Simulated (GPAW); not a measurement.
# How much light does one layer of GeS₂ absorb?

A sheet of GeS₂, a = 3.447 Å in the plane. Its cell was built from a single layer of SnS₂, with all Sn replaced by Ge. The run used PBE in GPAW, in the random-phase approximation with local fields, on a mesh of 24 × 24 × 1 k-points, with Lorentzian lines of 0.20 eV full width, widened afterwards by a Gaussian of 0.26 eV to dampen the ripples of the k-mesh. The curve is for a free sheet in a vacuum, with light falling on it at a right angle.

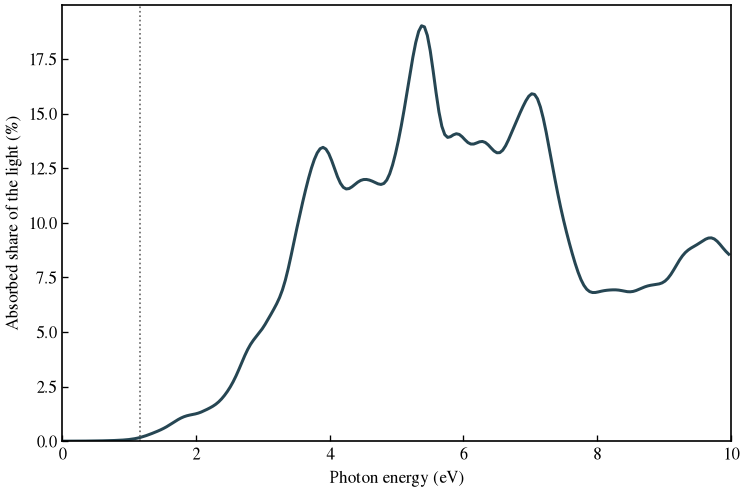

The dotted line marks the smallest vertical gap on the mesh, 1.16 eV. In the range drawn absorption is strongest at 5.4 eV, where the sheet takes up 19.0 % of the light. The first maximum lies at 3.9 eV with 13.5 %. At 2 eV it absorbs 1.3 %.

Weak waves in the curves can still stem from the k-mesh. The attraction between electron and hole, which binds excitons especially strongly in sheets, is left out. The smallest gap of all, 0.74 eV on the mesh, is indirect; the weak absorption that sets in there needs phonons and is missing here. PBE as a rule gives too small a gap, which the missing attraction, strong in sheets, offsets in part. Whether the sheet is stable in this form isn't tested.

Unless a measurement is named, the values are calculated.

Wall times in the study that this comes from, which may hold more runs than are used here (GPAW, PBE, GeS2, 3 atoms, cutoff 450 eV), all on 1 thread of Arm Neoverse V2, shared host:

| run | k-mesh | local-field cutoff | wall time |
| --- | --- | --- | --- |
| SCF | 8×8×1 | – | 8.4 s |
| states at fixed density | 24×24×1 | – | 4.4 min |
| dielectric function | 24×24×1 | 30 eV | 25 s |

Each time is that of one step. Some steps read the files of earlier runs, which need not all be listed here.
